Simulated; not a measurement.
**AlH+ (doublet): inputs that go wrong at distance Al1–H2 = 2.623 Å**

3 inputs are run for AlH+ (doublet) as typed; the log has to tell whether the result can be used and what must change.

Computed with an electronic-structure code, Gaussian basis. Level: the settings change from run to run.

27 further runs of the same task are left out: 4 for a known fault of the program, 17 that didn't finish, 6 set aside as unsound or not needed.

## Step 1: The geometry

The geometry derives from a PBE0/def2-TZVP stationary point (not a proven minimum). One bond is set to the value named and the two fragments are kept rigid.

2 atoms, charge 1, spin multiplicity 2.

Atoms are counted from 1 here; the program's logs count them from 0.

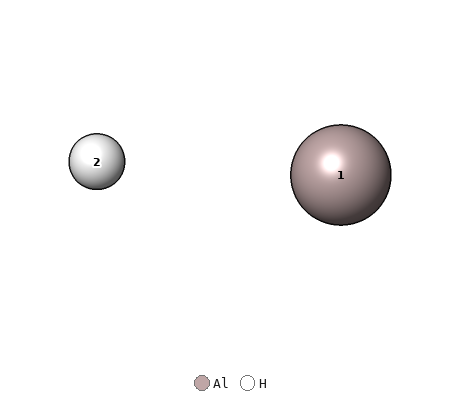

The structure; aluminium light grey, hydrogen white; atoms are numbered from 1 in the order of the file.

## Step 2: Input 1

File in.yaml:

```yaml
crystal:
  periodic: [false, false, false]
  atoms:
    - {symbol: Al, position_ang: [0.000000, 0.000000, 0.000000]}
    - {symbol: H, position_ang: [0.000000, 0.000000, 2.623000]}
basis:
  gaussian: {orbitals: 6-31G}
total_charge: 1
magnetization: {spin_polarized: false, initial_magnetization: 1}
correlation: {method: sc_nevpt2, electrons: all, active_space: {window: {electrons: 3, orbitals: 3}, places: [1, 2]}}
```

Launch:

```
dft run in.yaml --threads 1 --pin off --events-out ev --progress --plain --max-ram 2393MiB
```

Log:

```text
Error: invalid value for `correlation.active_space`: name one of window, places and ras
```

Wall time 0.03 s (1 thread of Arm Neoverse V2, shared host).

What is wrong: The run was refused. The active space is defined twice. Fix: keep one definition.

## Step 3: Input 2

File in.yaml:

```yaml
crystal:
  periodic: [false, false, false]
  atoms:
    - {symbol: Al, position_ang: [0.000000, 0.000000, 0.000000]}
    - {symbol: H, position_ang: [0.000000, 0.000000, 2.623000]}
basis:
  gaussian: {orbitals: aug-cc-pVTZ}
total_charge: 1
magnetization: {spin_polarized: false, initial_magnetization: 1}
correlation: {method: ccsdtq, electrons: all}
scf: {lower_state_search: light}
```

The command is unchanged.

Log:

```text
Functional definition: HF
  name "HF"
  cite "Fock, Z. Phys. 61, 126 (1930) doi:10.1007/BF01340294"
  parent pbe
  exchange = exact_x
  correlation = 0
790 factors; integrals over basis functions are off by at most 2.3e-7 eV
mean field evaluation 1: about -6589.1747 eV, gradient 4.4e0 eV
mean field evaluation 2: about -6589.1749 eV, gradient 4.4e0 eV
mean field evaluation 4: about -6589.8702 eV, gradient 9.3e-1 eV
mean field evaluation 8: about -6589.8798 eV, gradient 5.2e-4 eV
mean field evaluation 16: about -6589.8798 eV, gradient 2.5e-6 eV
mean field -6589.87981014 eV, -242.1736162416 hartree, gradient 2.5e-6 eV, S^2 0.750000; 0 other end points of the search recorded, 0 dependent functions left out
mean field evaluation 32: about -6589.9123 eV, gradient 1.3e-1 eV
reference -6589.87981014 eV, -242.1736162416 hartree; 7, 6 occupied and 66, 67 virtual orbitals, 790 factors
Error: with its amplitudes the run needs 54.54 GiB of memory by its plan, which may be too low or too high, and 2.33 GiB are given
refused for memory
```

Wall time 1.8 s (1 thread of Arm Neoverse V2, shared host).

**Diagnosis.** The run was refused for memory. The method is too large for the memory allowed. Cure: freeze cores, shrink the basis or take a lower level.

## Step 4: Input 3

File in.yaml:

```yaml
crystal:
  periodic: [false, false, false]
  atoms:
    - {symbol: Al, position_ang: [0.000000, 0.050000, 2.623000]}
    - {symbol: H, position_ang: [0.000000, 0.000000, 2.623000]}
basis:
  gaussian: {orbitals: 6-31G}
total_charge: 1
magnetization: {spin_polarized: false, initial_magnetization: 1}
correlation: {method: ccsd_t, electrons: outside_noble_gas}
accuracy: high
output: {forces: true}
```

Same command.

Log, shortened:

```text
Functional definition: HF
  name "HF"
  cite "Fock, Z. Phys. 61, 126 (1930) doi:10.1007/BF01340294"
  parent pbe
[...]
259 factors; integrals over basis functions are off by at most 3.2e-9 eV
[...]
mean field -3817.20333466 eV, -140.2796351553 hartree, gradient 2.8e-8 eV, S^2 0.750000; 7 other end points of the search recorded, 0 dependent functions left out
[...]
determinant -3817.20333466 eV, -140.2796351553 hartree, with singles and doubles -3817.91684282 eV, -140.3058560966 hartree
determinant -3817.03354074 eV, -140.2733953438 hartree, with singles and doubles -3817.75482538 eV, -140.2999020655 hartree
determinant -3817.20333466 eV, -140.2796351553 hartree, with singles and doubles -3817.92135024 eV, -140.3060217411 hartree
determinant -3817.03354074 eV, -140.2733953438 hartree, with singles and doubles -3817.75910931 eV, -140.3000594969 hartree
[...]
5 core orbitals not correlated: weight in the atoms' cores, before any rotation towards them, 0.992 or more for the frozen orbitals, at most 0.005 for the correlated occupied ones
reference -3817.20333466 eV, -140.2796351553 hartree; 2, 1 occupied and 8, 9 virtual orbitals, 259 factors
second order -0.42483683 eV of doubles, -0.00055794 eV of singles
cycle   1  -0.71801561 eV  change   -3.1e-8 eV  update   9.2e-7
[...]
cycle  10  -0.71801585 eV  change   8.8e-11 eV  update  5.6e-11
perturbative correction -0.00024107 eV, -0.0000088591 hartree
[...]
Total energy: -3817.92159157 eV, -140.3060306100 hartree
Atom 0 at     0.000000     0.050000     2.623000 Å, force     0.000000 69568.980447     0.000000 eV/Å
Atom 1 at     0.000000     0.000000     2.623000 Å, force    -0.000000 -69568.980447    -0.000000 eV/Å
Dipole moment:    -0.000000     0.007732    -0.000000 e Å
```

Wall time 0.39 s (1 thread of Arm Neoverse V2, shared host).

What is wrong: The run converged, which proves nothing about the input. One atom lies on top of another. The shortest distance is 0.05 Å, against 2.62 Å in the geometry of step 1. Its energy belongs to another geometry. Cure: restore its position.

## Step 5: How the runs ended

```csv
input,level,ended,cause,time
1,"NEVPT2(3,3)/6-31G",refused,the active space is defined twice,0.03 s
2,CCSDTQ on ROHF/aug-cc-pVTZ,out of memory,the method is too large for the memory allowed,1.8 s
3,CCSD(T) on ROHF/6-31G,converged,one atom lies on top of another,0.39 s
```

1 refused, 1 out of memory, 1 converged. The input that converges on a wrong geometry or spin is the dangerous one: no error points at it, so geometry and ⟨S²⟩ have to be checked.
